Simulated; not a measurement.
# Phonons of TaC (Fm-3m) against volume, part 2 of 2

Aim: how do the optical modes of TaC (Fm-3m) move with volume?

DFT LDA, scalar-relativistic, plane waves, PAW; PAW set soft_1.

So far. Step 3 (Tight relaxation): The forces vanish by symmetry and the pressure is 0.000 GPa, within the tolerances set. The cell now holds 10.75 Å³/atom.

The database entry behind the starting cell differs from later determinations by our own check (0.1 to 0.3 % short, probably kX units), so it need not match the best structure at ambient conditions.

## (4) Modes at rest

Phonons follow from the second derivative of the energy, found here by linear response.

The modes at rest are the reference of the series.

The input, input.yaml:

```yaml
crystal:
  lattice:
    - [0.0, 2.2068843839, 2.2068843839]
    - [2.2068843839, 0.0, 2.2068843839]
    - [2.2068843839, 2.2068843839, 0.0]
  atoms:
    - { symbol: C, position: [0.5, 0.5, 0.5] }
    - { symbol: Ta, position: [0.0, 0.0, 0.0] }
kpoints:
  mp_grid: { grid: [16, 16, 16] }
hamiltonian:
  xc: lda
  pseudopotentials: { kind: paw, paw: { folder: soft_1 }, xc_functional: pbe }
scf:
  occupations: { method: methfessel_paxton, width: 0.2 }
output:
  eigenvalues: true
phonons:
  method: dfpt
```

The run is started by

```bash
$ dft run input.yaml --threads 4 --pin off --max-ram 10240MiB --backend cpu --events-out ev --progress --plain --runs-dir out
```

Numbers of over 12 decimals in the logs are rounded to 6 here.

The log of the run:

```text
[...]
Crystal: 2 atoms, lattice volume = 21.497 Å³
Basis set: ecut = 420 eV, 411 PW (Γ), exchange–correlation on 48×48×48 points (8 copies of the dense FFT grid, shifted against one another)
Bands: 13, of which v1, the nominal top of the filled ones, is band 9 counted from 1 (8 counted from 0)
Symmetry: 48 space group operations
k-points: 349 of 4096 (irreducible under 8 space group operations, time reversal used)
[...]
SCF iter   1: F=—  HF=-9928.647240 eV  |F-HF|=—  |Δ(HF+E_count)|=         —  Δρ=1.09e-1  dr2=3.53e0  ethr=3.10e-3  ⟨swp⟩=5.0  Hψ=49107  notcnv=0
automatic band count: the SCF goes on with 17 bands, as 13 were too few: they end inside the smearing window of the response
[...]
SCF iter   2: F=—  HF=-9928.248220 eV  |F-HF|=—  |Δ(HF+E_count)|=   3.99e-1  S|Δr|=    0.00e0  Δρ=8.08e-2  dr2=1.96e0  ethr=3.10e-3  ⟨swp⟩=1.7  Hψ=9129  notcnv=0  defer=309
[...]
SCF iter   8: F=-9927.733796 eV  HF=-9927.733796 eV  |F-HF|=5.46e-12  |Δ(HF+E_count)|=  4.55e-11  S|Δr|=    0.00e0  Δρ=1.84e-7  dr2=4.65e-12  ethr=1.00e-12  ⟨swp⟩=9.3  Hψ=31682  notcnv=0
SCF 1 converged in 8 iterations: F = -9927.733796 eV  dr2 = 4.65e-12
[...]
DFPT response loops at Γ: preconditioner auto → Kerker (q_TF=auto, 2.624 Å⁻¹) (partly filled bands, converged f_vac=0.000); β = 1.00, the filter's whole step (`scf.mixing.beta` (0.50) is not read by the response loops under this deck's `scf.mixing.preconditioner`; to damp them name `kerker` or `kerker_dos`, under which they read `scf.mixing.beta`, and type it under 1.00, their step now; both keys bind the ground state too); Broyden in place of MSR1
SCF converged after 8 iterations
[...]
Free energy (F): -9927.733796 eV
[...]
Internal energy: -9927.736556 eV  (E = F + TS)
E sigma→0 (E₀):  -9927.734486 eV
Entropy (-TS):   0.002760 eV (1.380 meV/atom)
Fermi energy:    20.123755 eV
[...]
--- Band table (eV; the first three rows and the last of 349) ---
  k-point 0: bands = [... 5 lower, 18.7531, 18.7531, 18.7531, 19.6849, 19.6849, 19.6849, 20.8355, 20.8355, ... 4 higher]
  k-point 1: bands = [... 5 lower, 18.1634, 18.5144, 18.5144, 19.2853, 19.2853, 20.0473, 21.6999, 21.6999, ... 4 higher]
  k-point 2: bands = [... 5 lower, 17.1363, 17.6392, 17.6392, 19.4451, 19.4451, 20.4795, 23.0826, 23.0826, ... 4 higher]
  k-point 348: bands = [... 5 lower, 14.7728, 15.1528, 15.1528, 21.8173, 21.8173, 24.4136, 25.3304, 26.9110, ... 4 higher]
--- Phonons (Γ-DFPT): 2 representative perturbations + reference, on 349 of 4096 k-points (Σ response iterations 6) ---
  k mesh reduced under 8 symmetry operations, with k and −k counted as one. Each operation leaves every solved perturbation unchanged. A smaller set is not used because it would not reduce the number of displacements times k-points to solve
  ASR residual: 1.334e-4 → 0.000e0 eV/Å²; symmetrization residual: 7.082e-7 eV/Å²
  ASR residual per site (eV/Å²): 1.33e-4 6.22e-5
  Γ frequencies (cm⁻¹): 0.00 0.00 0.00 574.30 574.30 574.30
  non-analytic LO–TO correction: not included (Born effective charges unavailable; polar crystals: no LO–TO splitting at Γ)
```

The job ended after 6.9 s (4 threads of AMD EPYC 7B13 (Zen 3), shared host; peak memory 0.65 GiB).

Reading the cycles: dr2 is the Hartree energy of the density residual (eV), the measure of convergence; HF is the Harris–Foulkes estimate of the energy, which meets the free energy F at convergence.

Numbers from this step:

```
sum-rule residual before enforcement                    : 1.33e-4 eV/Å²
point group                                             : m-3m
highest optical mode at the zone centre (no LO-TO term) : 574.3 cm⁻¹
lowest optical zone-centre mode                         : 574.3 cm⁻¹
```

Patterns of degenerate modes are one choice out of their space. The modes at Γ (shares of kinetic energy by element, %):

```
mode  frequency (cm⁻¹)  symmetry  C %  Ta %
   1               0.0  acoustic    6    94
   2               0.0  acoustic    6    94
   3               0.0  acoustic    6    94
   4             574.3       T1u   94     6
   5             574.3       T1u   94     6
   6             574.3       T1u   94     6
```

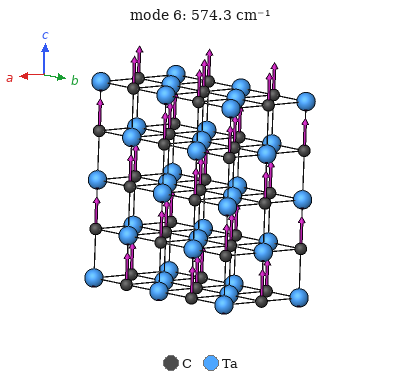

Displacement patterns of mode 6 at Γ; arrows are exaggerated. 1×2×2 conventional cells are drawn. Some periodic images of atoms are drawn too.

Before it was imposed, the acoustic sum rule was missed by 1.3e-4 eV/Å². Small misses are needed for a sound result but don't prove that mesh and cutoff are converged. The lowest optical mode is real, 574 cm⁻¹.

## (5) Ground state of a member: 1.06 times the volume at rest

The cell is set to 1.06 times the volume at rest; symmetry leaves nothing else free, so this is a single point.

input.yaml, the sections that differ from step 4:

```yaml
crystal:
  lattice:
    - [0.0, 2.2501676154, 2.2501676154]
    - [2.2501676154, 0.0, 2.2501676154]
    - [2.2501676154, 2.2501676154, 0.0]
  atoms:
    - { symbol: C, position: [0.5, 0.5, 0.5] }
    - { symbol: Ta, position: [0.0, 0.0, 0.0] }
output:
  forces: true
  stress: true
  eigenvalues: true
# kpoints, hamiltonian, scf: as in step 4
# phonons: removed
```

The log of the run:

```text
[...]
Crystal: 2 atoms, lattice volume = 22.786 Å³
Basis set: ecut = 420 eV, 459 PW (Γ)
Bands: 13, of which v1, the nominal top of the filled ones, is band 9 counted from 1 (8 counted from 0)
Symmetry: 48 space group operations
[...]
k-points: 145 of 4096
[...]
SCF iter   1: F=—  HF=-9928.511995 eV  |F-HF|=—  |Δ(HF+E_count)|=         —  Δρ=1.02e-1  dr2=3.40e0  ethr=3.10e-3  ⟨swp⟩=5.0  Hψ=9253  notcnv=0
[...]
SCF iter   7: F=-9927.655274 eV  HF=-9927.655274 eV  |F-HF|=3.23e-9  |Δ(HF+E_count)|=   9.59e-8  S|Δr|=    0.00e0  Δρ=4.62e-6  dr2=4.10e-9  ethr=5.88e-10  ⟨swp⟩=4.0  Hψ=6252  notcnv=0
SCF 1 converged in 7 iterations: F = -9927.655274 eV  dr2 = 4.10e-9
[...]
SCF converged after 7 iterations
[...]
Free energy (F): -9927.655274 eV
[...]
Internal energy: -9927.658468 eV  (E = F + TS)
E sigma→0 (E₀):  -9927.656073 eV
Entropy (-TS):   0.003194 eV (1.597 meV/atom)
Fermi energy:    18.879827 eV
[...]
--- Stress (GPa, compression-positive) ---
      -18.548183       0.000000      -0.000000
       -0.000000     -18.548183       0.000000
        0.000000       0.000000     -18.548183
  P = ⅓ Tr σ = -18.5482 GPa (-185.482 kbar)
--- Band table (eV; the first three rows and the last of 145) ---
  k-point 0: bands = [... 5 lower, 17.6048, 17.6048, 17.6048, 18.4684, 18.4684, 18.4684, 19.5141, 19.5141]
  k-point 1: bands = [... 5 lower, 17.0360, 17.3682, 17.3682, 18.0926, 18.0926, 18.8078, 20.3365, 20.3365]
  k-point 2: bands = [... 5 lower, 16.0411, 16.5326, 16.5326, 18.2463, 18.2463, 19.2040, 21.6372, 21.6372]
  k-point 144: bands = [... 5 lower, 13.7688, 14.0645, 14.0645, 20.4550, 20.4550, 22.7877, 23.5983, 25.0092]
```

Wall time 0.77 s (4 threads); peak memory 0.39 GiB; 2.3 s of CPU time.

This step gave:

| Item | Value |
| --- | --- |
| pressure | -18.55 GPa |
| volume per atom | 11.39 Å³ |

The forces vanish by symmetry, at a pressure of -18.55 GPa.

## (6) Zone-centre modes of the member: 1.06 times the volume at rest

The zone-centre modes follow for 1.06 times the volume at rest.

Edit input.yaml of step 5 so:

```diff
@@ -16,4 +16,4 @@
 output:
-  forces: true
-  stress: true
   eigenvalues: true
+phonons:
+  method: dfpt
```

The log of the run:

```text
[...]
Crystal: 2 atoms, lattice volume = 22.786 Å³
Basis set: ecut = 420 eV, 459 PW (Γ), exchange–correlation on 48×48×48 points (8 copies of the dense FFT grid, shifted against one another)
Bands: 13, of which v1, the nominal top of the filled ones, is band 9 counted from 1 (8 counted from 0)
Symmetry: 48 space group operations
k-points: 349 of 4096 (irreducible under 8 space group operations, time reversal used)
[...]
SCF iter   1: F=—  HF=-9928.512047 eV  |F-HF|=—  |Δ(HF+E_count)|=         —  Δρ=1.02e-1  dr2=3.40e0  ethr=3.10e-3  ⟨swp⟩=5.0  Hψ=49104  notcnv=0
[...]
SCF iter   8: F=-9927.655274 eV  HF=-9927.655274 eV  |F-HF|=7.28e-12  |Δ(HF+E_count)|=  1.16e-10  S|Δr|=    0.00e0  Δρ=2.24e-7  dr2=5.72e-12  ethr=1.00e-12  ⟨swp⟩=9.9  Hψ=30777  notcnv=0
SCF 1 converged in 8 iterations: F = -9927.655274 eV  dr2 = 5.72e-12
[...]
SCF converged after 8 iterations
[...]
Free energy (F): -9927.655274 eV
[...]
Internal energy: -9927.658468 eV  (E = F + TS)
E sigma→0 (E₀):  -9927.656073 eV
Entropy (-TS):   0.003194 eV (1.597 meV/atom)
Fermi energy:    18.879845 eV
[...]
--- Band table (eV; the first three rows and the last of 349) ---
  k-point 0: bands = [... 5 lower, 17.6048, 17.6048, 17.6048, 18.4684, 18.4684, 18.4684, 19.5141, 19.5141, ... 4 higher]
  k-point 1: bands = [... 5 lower, 17.0360, 17.3682, 17.3682, 18.0926, 18.0926, 18.8079, 20.3365, 20.3365, ... 4 higher]
  k-point 2: bands = [... 5 lower, 16.0411, 16.5326, 16.5326, 18.2463, 18.2463, 19.2041, 21.6372, 21.6372, ... 4 higher]
  k-point 348: bands = [... 5 lower, 13.7689, 14.0645, 14.0645, 20.4550, 20.4550, 22.7877, 23.5983, 25.0093, ... 4 higher]
[...]
ASR residual: 1.266e-4 → 0.000e0 eV/Å²; symmetrization residual: 1.150e-6 eV/Å²
  ASR residual per site (eV/Å²): 1.27e-4 9.24e-5
  Γ frequencies (cm⁻¹): 0.00 0.00 0.00 509.96 509.96 509.96
[...]
```

Elapsed: 7.1 s, on 4 threads; peak memory 0.66 GiB; 25 s of CPU time.

This step gave:

```yaml
sum_rule_residual_before_enforcement: 1.27e-4 eV/Å²
highest_optical_mode_at_the_zone_centre_no_lo_to_term: 510.0 cm⁻¹
lowest_optical_zone_centre_mode: 510.0 cm⁻¹
```

Patterns of degenerate modes are one choice out of their space. The modes at Γ (shares of kinetic energy by element, %):

| mode | frequency (cm⁻¹) | symmetry | C % | Ta % |
| --- | --- | --- | --- | --- |
| 1 | 0.0 | acoustic | 6 | 94 |
| 2 | 0.0 | acoustic | 6 | 94 |
| 3 | 0.0 | acoustic | 6 | 94 |
| 4 | 510.0 | T1u | 94 | 6 |
| 5 | 510.0 | T1u | 94 | 6 |
| 6 | 510.0 | T1u | 94 | 6 |

The optical mode lies at 510.0 cm⁻¹.

For the highest optical mode at the zone centre (no LO-TO term), step 4 gave 574 cm⁻¹; this run, with volume ratio 1.06, gives 510 cm⁻¹ (-11 %).

## (7) Ground state of a member: 0.9 times the volume at rest

The cell is set to 0.9 times the volume at rest; symmetry leaves nothing else free, so this is a single point.

input.yaml, the sections that differ from step 6:

```yaml
crystal:
  lattice:
    - [0.0, 2.1307234457, 2.1307234457]
    - [2.1307234457, 0.0, 2.1307234457]
    - [2.1307234457, 2.1307234457, 0.0]
  atoms:
    - { symbol: C, position: [0.5, 0.5, 0.5] }
    - { symbol: Ta, position: [0.0, 0.0, 0.0] }
output:
  forces: true
  stress: true
  eigenvalues: true
# kpoints, hamiltonian, scf: as in step 6
# phonons: removed
```

The log of the run:

```text
[...]
Crystal: 2 atoms, lattice volume = 19.347 Å³
Basis set: ecut = 420 eV, 339 PW (Γ)
Bands: 13, of which v1, the nominal top of the filled ones, is band 9 counted from 1 (8 counted from 0)
Symmetry: 48 space group operations
[...]
k-points: 145 of 4096
[...]
--- Band table (eV; the first three rows and the last of 145) ---
  k-point 0: bands = [... 5 lower, 20.9512, 20.9512, 20.9512, 22.0387, 22.0387, 22.0387, 23.3785, 23.3785]
  k-point 1: bands = [... 5 lower, 20.3300, 20.7166, 20.7166, 21.5793, 21.5793, 22.4347, 24.3296, 24.3296]
  k-point 2: bands = [... 5 lower, 19.2476, 19.7714, 19.7714, 21.7430, 21.7430, 22.9273, 25.8729, 25.8729]
  k-point 144: bands = [... 5 lower, 16.7155, 17.3036, 17.3036, 24.4437, 24.4437, 27.5653, 28.7024, 30.6206]
[key lines of the parts left out:]
SCF converged after 7 iterations
Free energy (F): -9927.444619 eV
Fermi energy:    22.519712 eV
P = ⅓ Tr σ = 47.1873 GPa (471.873 kbar)
```

It took 0.75 s on 4 threads; peak memory 0.37 GiB.

Numbers from this step:

| Item | Value |
| --- | --- |
| pressure | 47.19 GPa |
| volume per atom | 9.673 Å³ |

The forces vanish by symmetry, at a pressure of 47.19 GPa.

## (8) Modes of this member: 0.9 times the volume at rest

The zone-centre modes follow for 0.9 times the volume at rest.

Edit input.yaml of step 7 so:

```diff
@@ -16,4 +16,4 @@
 output:
-  forces: true
-  stress: true
   eigenvalues: true
+phonons:
+  method: dfpt
```

The log of the run:

```text
[...]
Crystal: 2 atoms, lattice volume = 19.347 Å³
Basis set: ecut = 420 eV, 339 PW (Γ), exchange–correlation on 48×48×48 points (8 copies of the dense FFT grid, shifted against one another)
Bands: 13, of which v1, the nominal top of the filled ones, is band 9 counted from 1 (8 counted from 0)
Symmetry: 48 space group operations
k-points: 349 of 4096 (irreducible under 8 space group operations, time reversal used)
[...]
k-point 2: bands = [... 5 lower, 19.2476, 19.7715, 19.7715, 21.7430, 21.7430, 22.9274, 25.8729, 25.8729, ... 4 higher]
  k-point 348: bands = [... 5 lower, 16.7155, 17.3037, 17.3037, 24.4438, 24.4438, 27.5653, 28.7024, 30.6207, ... 4 higher]
[...]
ASR residual: 1.832e-5 → 0.000e0 eV/Å²; symmetrization residual: 7.027e-7 eV/Å²
  ASR residual per site (eV/Å²): 1.83e-5 4.88e-7
  Γ frequencies (cm⁻¹): 0.00 0.00 0.00 691.20 691.20 691.20
[...]
[key lines of the parts left out:]
SCF converged after 8 iterations
Free energy (F): -9927.444619 eV
Fermi energy:    22.519736 eV
```

Wall time 6.7 s (4 threads); peak memory 0.63 GiB.

Numbers from this step:

```yaml
sum_rule_residual_before_enforcement: 1.83e-5 eV/Å²
highest_optical_mode_at_the_zone_centre_no_lo_to_term: 691.2 cm⁻¹
lowest_optical_zone_centre_mode: 691.2 cm⁻¹
```

Patterns of degenerate modes are one choice out of their space. The modes at Γ (shares of kinetic energy by element, %):

```csv
mode,frequency (cm⁻¹),symmetry,C %,Ta %
1,0.0,acoustic,6,94
2,0.0,acoustic,6,94
3,0.0,acoustic,6,94
4,691.2,T1u,94,6
5,691.2,T1u,94,6
6,691.2,T1u,94,6
```

The optical mode lies at 691.2 cm⁻¹.

For the highest optical mode at the zone centre (no LO-TO term), step 4 gave 574 cm⁻¹; this run, with volume ratio 0.9, gives 691 cm⁻¹ (+20 %).

## (9) The series together

The members are set side by side, also those not shown above.

Each row is one cell with its response, relaxed at fixed volume as far as symmetry leaves anything free; energies are extrapolated to zero smearing, and E0 is that at rest; shape and atoms are relaxed in each cell where symmetry leaves them free; all runs use 16×16×16 k points and Methfessel-Paxton smearing of 0.2 eV. State of the crystal along the series:

```csv
volume ratio,V (Å³/atom),pressure (GPa),E - E0 (meV/atom)
0.9,9.673,47.19,144.7
0.92,9.888,35.68,89.22
0.94,10.1,25.32,48.39
0.96,10.32,15.99,20.76
0.98,10.53,7.58,5.015
0.99,10.64,3.691,1.251
1,10.75,1.16e-4,0
1.02,10.96,-6.836,4.648
1.04,11.18,-13,18
1.06,11.39,-18.55,39.21
```

Each mode is tracked from rest by its pattern, and modes that stay within 0.3 cm⁻¹ of each other stand once; shape and atoms are relaxed in each cell where symmetry leaves them free; all runs use 16×16×16 k points and Methfessel-Paxton smearing of 0.2 eV. Optical modes along the series:

```csv
V (Å³/atom),mode 4 T1u (cm⁻¹)
9.673,691.2
9.888,666.7
10.1,642.8
10.32,619.5
10.53,596.6
10.64,585.4
10.75,574.3
10.96,552.4
11.18,531
11.39,510
```

From cubic fits (parabolas where under five rows exist) of ln ω and P against ln V through the rows within about 4 % of rest: γ = −d ln ω / d ln V and dω/dP = γ ω / B. Slopes at rest:

```
      mode  fitted frequency at rest (cm⁻¹)  Grüneisen parameter γ  dω/dP (cm⁻¹/GPa)
mode 4 T1u                            574.3                   1.92              3.07
```

## (10) Summary of results

| Item | Value |
| --- | --- |
| members | 10 |
| highest optical mode at the zone centre (no LO-TO term), at rest | 574.3 cm⁻¹ |
| bulk modulus at rest | 360 GPa |
| mode 4 T1u, γ | 1.92 |

In words: The series spans -18.5 to 47.2 GPa, and the slope at rest gives a bulk modulus of 360 GPa. The optical mode has γ = 1.92 and moves by 3.1 cm⁻¹ for each GPa. One k mesh and one cutoff serve the ground states and modes of all volumes. These are harmonic frequencies at zero temperature: anharmonic shifts, linewidths and thermal expansion are left out. Spin-orbit coupling is left out, which can matter for the heavy elements here. With no gap, or one that is small against the smearing, the frequencies hang on the k mesh and the smearing, most of all near Kohn anomalies. The runs are without spin polarisation, although the cell has an odd electron count. The PAW files were made for PBE; the program adapts parts of them to the functional of the run, but their partial waves stay those of PBE, an approximation that was not tested in this session. Only the zone centre was solved, so an instability at another wavevector cannot show here.

[Logs are printed without paths, hosts, clocks, repeated set-up lines and the standing remarks that a program may print on its own settings, such as how far it seeks lower states.]

[Hosts, paths, dates, database ids (printed as entryN), source tags and the programs' standing remarks are cut or masked in the printed files.]
